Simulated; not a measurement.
## Molecular dynamics, with input and output: CH7ClOSi2 (part 1 of 2)

- system: CH7ClOSi2, SMILES [SiH3]O[SiH2]CCl
- method: RKS BLYP-d3bjatm/6-31G*

The geometry comes from this level: PBE0-D4/def2-TZVP. Figures and captions count atoms from 1; the log counts them from 0 in places.

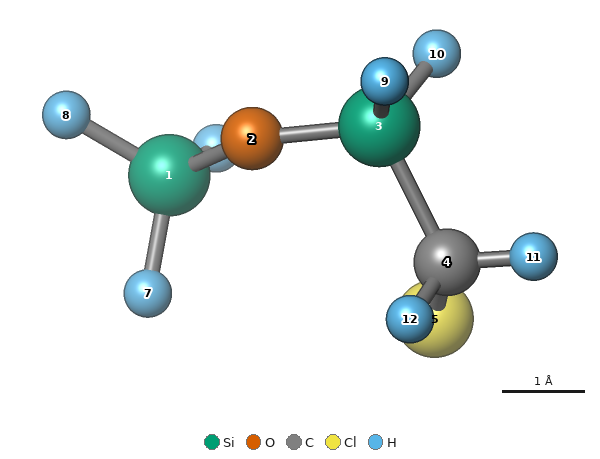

Fig. 1: The structure as given in the input (ball-and-stick view, seen at a tilt; atoms are numbered from 1 in the order of the input). Bond lengths as drawn: C–Cl 1.79 Å, C–H 1.09 Å, C–Si 1.88 Å, H–Si 1.48 to 1.49 Å and O–Si 1.63 to 1.64 Å.

### The input
```yaml
crystal:
  periodic: [false, false, false]
  atoms:
    - {symbol: Si, position_ang: [-1.718898, 0.936607, 0.794001]}
    - {symbol: O, position_ang: [-0.365415, 0.047543, 1.059349]}
    - {symbol: Si, position_ang: [1.130971, -0.279633, 0.506932]}
    - {symbol: C, position_ang: [1.031680, -1.022240, -1.215143]}
    - {symbol: Cl, position_ang: [0.197090, 0.137718, -2.290539]}
    - {symbol: H, position_ang: [-1.365917, 2.262774, 0.226129]}
    - {symbol: H, position_ang: [-2.624946, 0.218455, -0.136018]}
    - {symbol: H, position_ang: [-2.397590, 1.119728, 2.100933]}
    - {symbol: H, position_ang: [1.760045, -1.268418, 1.419316]}
    - {symbol: H, position_ang: [1.947984, 0.957852, 0.438915]}
    - {symbol: H, position_ang: [2.019885, -1.213286, -1.636820]}
    - {symbol: H, position_ang: [0.462111, -1.952301, -1.233054]}
basis:
  gaussian: {orbitals: "6-31G*"}
hamiltonian: {xc: {name: BLYP}, dispersion: d3bjatm}
md: {timestep: 2 fs, n_steps: 50, ensemble: nvt_nose_hoover, temperature: 700, initial_velocities: maxwell_boltzmann, seed: 927}
```

Hardware: 4 threads of Arm Neoverse V1, 23 GiB of memory available, shared host.

Launched with:
```bash
dft run in.yaml --threads 4 --pin off --events-out ev --progress --plain --max-ram 10444MiB
```

### The program's output
```
Functional definition: BLYP
  name "BLYP"
  cite "Becke, Phys. Rev. A 38, 3098 (1988) doi:10.1103/PhysRevA.38.3098"
  cite "Lee, Yang & Parr, Phys. Rev. B 37, 785 (1988) doi:10.1103/PhysRevB.37.785"
  parameter beta = 0.0042
  parameter a = 0.04918
  parameter b = 0.132
  parameter c = 0.2533
  parameter d = 0.349
  exchange = b88_x(beta = beta)
  correlation = lyp_c(a = a, b = b, c = c, d = d)
1253 factors; their error is unknown
mean field evaluation 1: about -31465.0332 eV, gradient 7.1e1 eV
mean field evaluation 2: about -31428.3128 eV, gradient 1.5e2 eV
mean field evaluation 4: about -31474.3279 eV, gradient 1.4e1 eV
mean field evaluation 8: about -31474.7327 eV, gradient 1.5e-1 eV
mean field evaluation 16: about -31474.6345 eV, gradient 1.3e-4 eV
mean field -31474.63446106 eV, -1156.6714821705 hartree, gradient 2.1e-5 eV, S^2 0.000000; 0 other end points of the search recorded, 0 dependent functions left out
the calculation of the forces begins
reference -31474.63483321 eV, -1156.6714958467 hartree; 33, 33 occupied and 68, 68 virtual orbitals, 1253 factors
md step     0: t =     0.00 fs  T =   700.0 K  F+E_penalty+E_count = -31475.31247500 eV  E_kin = 0.904820 eV  conserved = -31474.40765501 eV  (27 SCF iters)
these checks for a lower state are left out or cut short: starts, cluster_reference, orbital_swaps, neighbouring_geometries, increment
1253 factors; their error is unknown
mean field -31474.46172104 eV, -1156.6651340918 hartree, gradient 1.1e-5 eV, S^2 0.000000; 0 other end points of the search recorded, 0 dependent functions left out
the calculation of the forces begins
reference -31474.46209295 eV, -1156.6651477591 hartree; 33, 33 occupied and 68, 68 virtual orbitals, 1253 factors
md step     1: t =     2.00 fs  T =   584.3 K  F+E_penalty+E_count = -31475.14270179 eV  E_kin = 0.755313 eV  conserved = -31474.38740078 eV  (29 SCF iters, 5 dispersion substeps)
[... from here on the SCF iterations and repeated set-up lines of each step are left out, up to the last step ...]
md step     2: t =     4.00 fs  T =   437.8 K  F+E_penalty+E_count = -31474.94270659 eV  E_kin = 0.565874 eV  conserved = -31474.37694110 eV  (30 SCF iters, 5 dispersion substeps)
md step     3: t =     6.00 fs  T =   372.4 K  F+E_penalty+E_count = -31474.87005164 eV  E_kin = 0.481359 eV  conserved = -31474.38902865 eV  (29 SCF iters, 5 dispersion substeps)
md step     4: t =     8.00 fs  T =   314.3 K  F+E_penalty+E_count = -31474.78432872 eV  E_kin = 0.406253 eV  conserved = -31474.37877007 eV  (30 SCF iters, 5 dispersion substeps)
md step     5: t =    10.00 fs  T =   320.9 K  F+E_penalty+E_count = -31474.79297121 eV  E_kin = 0.414775 eV  conserved = -31474.37940340 eV  (29 SCF iters, 5 dispersion substeps)
md step     6: t =    12.00 fs  T =   395.6 K  F+E_penalty+E_count = -31474.89799005 eV  E_kin = 0.511323 eV  conserved = -31474.38865540 eV  (30 SCF iters, 5 dispersion substeps)
md step     7: t =    14.00 fs  T =   448.4 K  F+E_penalty+E_count = -31474.96766011 eV  E_kin = 0.579650 eV  conserved = -31474.39110810 eV  (31 SCF iters, 5 dispersion substeps)
md step     8: t =    16.00 fs  T =   446.7 K  F+E_penalty+E_count = -31474.96065380 eV  E_kin = 0.577362 eV  conserved = -31474.38773887 eV  (30 SCF iters, 5 dispersion substeps)
md step     9: t =    18.00 fs  T =   439.4 K  F+E_penalty+E_count = -31474.94015874 eV  E_kin = 0.567983 eV  conserved = -31474.37812871 eV  (30 SCF iters, 5 dispersion substeps)
md step    10: t =    20.00 fs  T =   489.0 K  F+E_penalty+E_count = -31475.01528863 eV  E_kin = 0.632056 eV  conserved = -31474.39094634 eV  (31 SCF iters, 5 dispersion substeps)
md step    11: t =    22.00 fs  T =   497.0 K  F+E_penalty+E_count = -31475.02911144 eV  E_kin = 0.642362 eV  conserved = -31474.39649473 eV  (31 SCF iters, 5 dispersion substeps)
md step    12: t =    24.00 fs  T =   411.2 K  F+E_penalty+E_count = -31474.90055615 eV  E_kin = 0.531567 eV  conserved = -31474.38075380 eV  (30 SCF iters, 5 dispersion substeps)
md step    13: t =    26.00 fs  T =   368.4 K  F+E_penalty+E_count = -31474.84014769 eV  E_kin = 0.476143 eV  conserved = -31474.37767583 eV  (30 SCF iters, 5 dispersion substeps)
md step    14: t =    28.00 fs  T =   395.7 K  F+E_penalty+E_count = -31474.88852640 eV  E_kin = 0.511497 eV  conserved = -31474.39276374 eV  (30 SCF iters, 5 dispersion substeps)
md step    15: t =    30.00 fs  T =   374.3 K  F+E_penalty+E_count = -31474.85212715 eV  E_kin = 0.483872 eV  conserved = -31474.38625433 eV  (30 SCF iters, 5 dispersion substeps)
md step    16: t =    32.00 fs  T =   345.2 K  F+E_penalty+E_count = -31474.80581310 eV  E_kin = 0.446152 eV  conserved = -31474.37996113 eV  (30 SCF iters, 5 dispersion substeps)
md step    17: t =    34.00 fs  T =   369.6 K  F+E_penalty+E_count = -31474.84318425 eV  E_kin = 0.477776 eV  conserved = -31474.38819397 eV  (30 SCF iters, 5 dispersion substeps)
md step    18: t =    36.00 fs  T =   377.1 K  F+E_penalty+E_count = -31474.85452602 eV  E_kin = 0.487477 eV  conserved = -31474.39263042 eV  (29 SCF iters, 5 dispersion substeps)
md step    19: t =    38.00 fs  T =   316.9 K  F+E_penalty+E_count = -31474.76764778 eV  E_kin = 0.409602 eV  conserved = -31474.38640734 eV  (30 SCF iters, 5 dispersion substeps)
md step    20: t =    40.00 fs  T =   254.3 K  F+E_penalty+E_count = -31474.67187982 eV  E_kin = 0.328663 eV  conserved = -31474.37404109 eV  (29 SCF iters, 5 dispersion substeps)
md step    21: t =    42.00 fs  T =   300.6 K  F+E_penalty+E_count = -31474.73436595 eV  E_kin = 0.388600 eV  conserved = -31474.37918355 eV  (30 SCF iters, 5 dispersion substeps)
md step    22: t =    44.00 fs  T =   391.7 K  F+E_penalty+E_count = -31474.86712056 eV  E_kin = 0.506286 eV  conserved = -31474.39771186 eV  (30 SCF iters, 5 dispersion substeps)
md step    23: t =    46.00 fs  T =   385.1 K  F+E_penalty+E_count = -31474.84240291 eV  E_kin = 0.497780 eV  conserved = -31474.38558450 eV  (30 SCF iters, 5 dispersion substeps)
md step    24: t =    48.00 fs  T =   380.4 K  F+E_penalty+E_count = -31474.82380235 eV  E_kin = 0.491754 eV  conserved = -31474.37723868 eV  (30 SCF iters, 5 dispersion substeps)
md step    25: t =    50.00 fs  T =   431.5 K  F+E_penalty+E_count = -31474.90319955 eV  E_kin = 0.557747 eV  conserved = -31474.39534701 eV  (30 SCF iters, 5 dispersion substeps)
md step    26: t =    52.00 fs  T =   417.5 K  F+E_penalty+E_count = -31474.87045921 eV  E_kin = 0.539611 eV  conserved = -31474.38586280 eV  (30 SCF iters, 5 dispersion substeps)
md step    27: t =    54.00 fs  T =   376.8 K  F+E_penalty+E_count = -31474.81173965 eV  E_kin = 0.487076 eV  conserved = -31474.38466326 eV  (30 SCF iters, 5 dispersion substeps)
md step    28: t =    56.00 fs  T =   355.0 K  F+E_penalty+E_count = -31474.77551045 eV  E_kin = 0.458857 eV  conserved = -31474.38144610 eV  (31 SCF iters, 5 dispersion substeps)
md step    29: t =    58.00 fs  T =   365.1 K  F+E_penalty+E_count = -31474.78971372 eV  E_kin = 0.471962 eV  conserved = -31474.38747011 eV  (29 SCF iters, 5 dispersion substeps)
md step    30: t =    60.00 fs  T =   331.8 K  F+E_penalty+E_count = -31474.75385676 eV  E_kin = 0.428838 eV  conserved = -31474.39969966 eV  (30 SCF iters, 5 dispersion substeps)
md step    31: t =    62.00 fs  T =   185.7 K  F+E_penalty+E_count = -31474.53095943 eV  E_kin = 0.239996 eV  conserved = -31474.36948455 eV  (30 SCF iters, 5 dispersion substeps)
md step    32: t =    64.00 fs  T =   184.7 K  F+E_penalty+E_count = -31474.52790998 eV  E_kin = 0.238702 eV  conserved = -31474.37063069 eV  (30 SCF iters, 5 dispersion substeps)
md step    33: t =    66.00 fs  T =   328.9 K  F+E_penalty+E_count = -31474.73479871 eV  E_kin = 0.425157 eV  conserved = -31474.39529958 eV  (30 SCF iters, 5 dispersion substeps)
md step    34: t =    68.00 fs  T =   402.9 K  F+E_penalty+E_count = -31474.81088169 eV  E_kin = 0.520726 eV  conserved = -31474.38205952 eV  (29 SCF iters, 5 dispersion substeps)
md step    35: t =    70.00 fs  T =   461.7 K  F+E_penalty+E_count = -31474.88415966 eV  E_kin = 0.596838 eV  conserved = -31474.38680606 eV  (31 SCF iters, 5 dispersion substeps)
md step    36: t =    72.00 fs  T =   481.9 K  F+E_penalty+E_count = -31474.90192506 eV  E_kin = 0.622920 eV  conserved = -31474.38693670 eV  (30 SCF iters, 5 dispersion substeps)
md step    37: t =    74.00 fs  T =   461.2 K  F+E_penalty+E_count = -31474.86387653 eV  E_kin = 0.596127 eV  conserved = -31474.38427476 eV  (30 SCF iters, 5 dispersion substeps)
md step    38: t =    76.00 fs  T =   407.6 K  F+E_penalty+E_count = -31474.78798430 eV  E_kin = 0.526817 eV  conserved = -31474.38575241 eV  (28 SCF iters, 5 dispersion substeps)
md step    39: t =    78.00 fs  T =   354.5 K  F+E_penalty+E_count = -31474.69009230 eV  E_kin = 0.458216 eV  conserved = -31474.36367683 eV  (30 SCF iters, 5 dispersion substeps)
md step    40: t =    80.00 fs  T =   445.9 K  F+E_penalty+E_count = -31474.82228317 eV  E_kin = 0.576344 eV  conserved = -31474.38548274 eV  (30 SCF iters, 5 dispersion substeps)
md step    41: t =    82.00 fs  T =   517.7 K  F+E_penalty+E_count = -31474.91605236 eV  E_kin = 0.669137 eV  conserved = -31474.39591164 eV  (30 SCF iters, 5 dispersion substeps)
md step    42: t =    84.00 fs  T =   461.5 K  F+E_penalty+E_count = -31474.81124046 eV  E_kin = 0.596519 eV  conserved = -31474.37340445 eV  (31 SCF iters, 5 dispersion substeps)
md step    43: t =    86.00 fs  T =   430.8 K  F+E_penalty+E_count = -31474.76563121 eV  E_kin = 0.556810 eV  conserved = -31474.37641367 eV  (30 SCF iters, 5 dispersion substeps)
md step    44: t =    88.00 fs  T =   457.8 K  F+E_penalty+E_count = -31474.79195612 eV  E_kin = 0.591712 eV  conserved = -31474.37679313 eV  (31 SCF iters, 5 dispersion substeps)
md step    45: t =    90.00 fs  T =   505.2 K  F+E_penalty+E_count = -31474.85274498 eV  E_kin = 0.653051 eV  conserved = -31474.38600892 eV  (30 SCF iters, 5 dispersion substeps)
md step    46: t =    92.00 fs  T =   501.2 K  F+E_penalty+E_count = -31474.83285653 eV  E_kin = 0.647841 eV  conserved = -31474.38155649 eV  (30 SCF iters, 5 dispersion substeps)
md step    47: t =    94.00 fs  T =   495.5 K  F+E_penalty+E_count = -31474.80601474 eV  E_kin = 0.640539 eV  conserved = -31474.37214266 eV  (29 SCF iters, 5 dispersion substeps)
md step    48: t =    96.00 fs  T =   519.0 K  F+E_penalty+E_count = -31474.84879782 eV  E_kin = 0.670904 eV  conserved = -31474.39484930 eV  (30 SCF iters, 5 dispersion substeps)
md step    49: t =    98.00 fs  T =   439.2 K  F+E_penalty+E_count = -31474.71603884 eV  E_kin = 0.567723 eV  conserved = -31474.37495379 eV  (30 SCF iters, 5 dispersion substeps)
these checks for a lower state are left out or cut short: starts, cluster_reference, orbital_swaps, neighbouring_geometries, increment
1253 factors; their error is unknown
mean field -31473.97924070 eV, -1156.6474032663 hartree, gradient 1.2e-5 eV, S^2 0.000000; 0 other end points of the search recorded, 0 dependent functions left out
the calculation of the forces begins
reference -31473.97962351 eV, -1156.6474173345 hartree; 33, 33 occupied and 68, 68 virtual orbitals, 1253 factors
1253 factors; their error is unknown
mean field evaluation 416: about -31474.0769 eV, gradient 9.4e-1 eV
mean field -31473.97924070 eV, -1156.6474032663 hartree, gradient 1.5e-5 eV, S^2 0.000000; 1 other end points of the search recorded, 0 dependent functions left out
the calculation of the forces begins
reference -31473.97962351 eV, -1156.6474173345 hartree; 33, 33 occupied and 68, 68 virtual orbitals, 1253 factors
md step    50: t =   100.00 fs  T =   390.8 K  F+E_penalty+E_count = -31474.63407710 eV  E_kin = 0.505097 eV  conserved = -31474.36399538 eV  (28 SCF iters, 5 dispersion substeps)
```

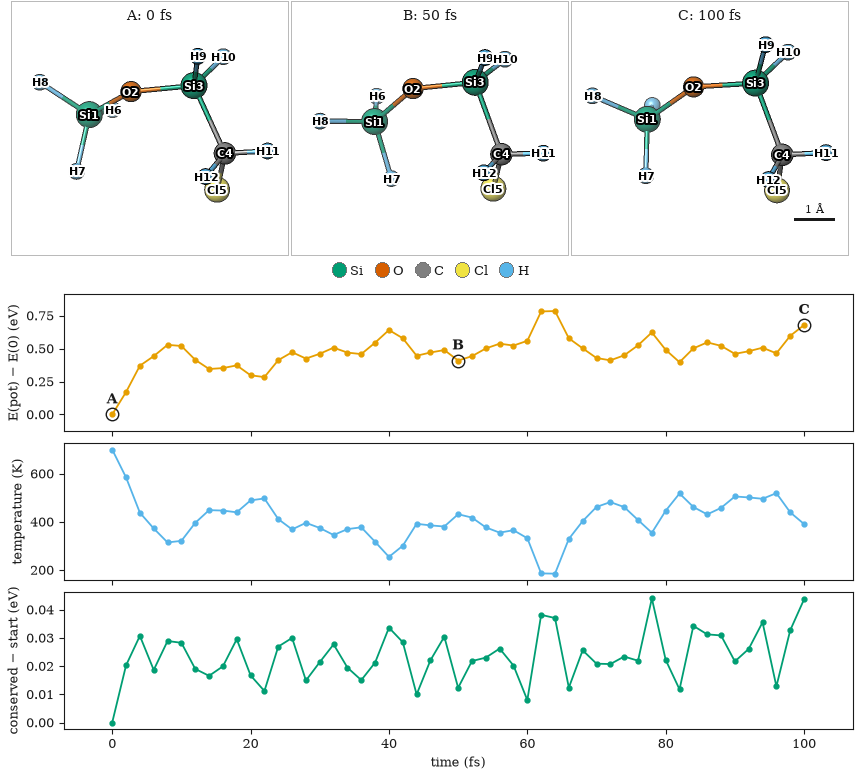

Fig. 2: Frames of the molecular dynamics (ball-and-stick, seen at a tilt) above the curves, on which the letters mark them. The trajectory kept here has 51 frames over 100 fs. The temperature starts at 700 K, ranges from 185 to 700 K and averages 412 K over the second half. The potential energy ends 0.678 eV above its first value. The conserved quantity stays within 0.044 eV. After an unweighted best fit of the last frame on the first, the root-mean-square displacement is 0.25 Å, and H6 has moved furthest (0.49 Å).

```
Total energy: -31474.63445991 eV, -1156.6714821283 hartree
Atom 0 at    -1.795208     0.907659     0.737370 Å, force     0.736436     0.088295     1.405824 eV/Å
Atom 1 at    -0.262900     0.229819     1.088601 Å, force    -0.408266    -0.171415     0.073009 eV/Å
Atom 2 at     1.215473    -0.380477     0.568755 Å, force     0.363375     2.886959    -0.048873 eV/Å
Atom 3 at     0.942001    -1.033374    -1.214021 Å, force     2.104769    -2.177567    -0.112342 eV/Å
Atom 4 at     0.174803     0.176458    -2.313784 Å, force     0.048958    -0.080058     0.012830 eV/Å
Atom 5 at    -1.736183     2.446665     0.537221 Å, force     0.104859    -0.954662    -0.358787 eV/Å
Atom 6 at    -2.442847     0.041011    -0.273202 Å, force    -0.130298     0.234982    -0.404311 eV/Å
Atom 7 at    -2.652998     0.799007     2.001338 Å, force     0.337335    -0.079025    -0.391160 eV/Å
Atom 8 at     2.063682    -1.188486     1.557225 Å, force    -0.842140    -0.263909    -0.425400 eV/Å
Atom 9 at     2.127438     0.948255     0.470936 Å, force    -0.684360    -1.321091    -0.174031 eV/Å
Atom 10 at     1.970096    -1.388981    -1.612902 Å, force    -0.874411     1.178526     0.183386 eV/Å
Atom 11 at     0.469415    -2.039252    -1.306058 Å, force    -0.756257     0.658966     0.239855 eV/Å
Dipole moment:     0.092641    -0.397561    -0.046421 e Å
```

### Trajectory as extended XYZ (Å, eV, eV/Å), 17 of the 51 frames kept, from step=0 to step=50
```
12
Properties=species:S:1:pos:R:3:forces:R:3 step=0 time_fs=0.0 energy=-31475.31247 temperature=700.0
Si   -1.7189    0.9366    0.7940   -0.5757   0.3733  -0.1234
O    -0.3654    0.0475    1.0593   -0.1180  -0.3350   0.5194
Si    1.1310   -0.2796    0.5069    0.7480  -0.0762   0.1109
C     1.0317   -1.0222   -1.2151    0.2948  -0.3942   0.2759
Cl    0.1971    0.1377   -2.2905   -0.4976   0.6670  -0.7253
H    -1.3659    2.2628    0.2261   -0.0036   0.1947  -0.0734
H    -2.6249    0.2185   -0.1360   -0.1585  -0.0571  -0.1111
H    -2.3976    1.1197    2.1009   -0.1268   0.0434   0.1573
H     1.7600   -1.2684    1.4193    0.1125  -0.1308   0.1055
H     1.9480    0.9579    0.4389    0.1442   0.1417  -0.0280
H     2.0199   -1.2133   -1.6368    0.3141  -0.1165  -0.1150
H     0.4621   -1.9523   -1.2331   -0.1336  -0.3104   0.0072
```

The run behind this (12 atoms in its input) took 71 s (wall time) on 4 threads of Arm Neoverse V1. The machine was shared, and the program was a development build.
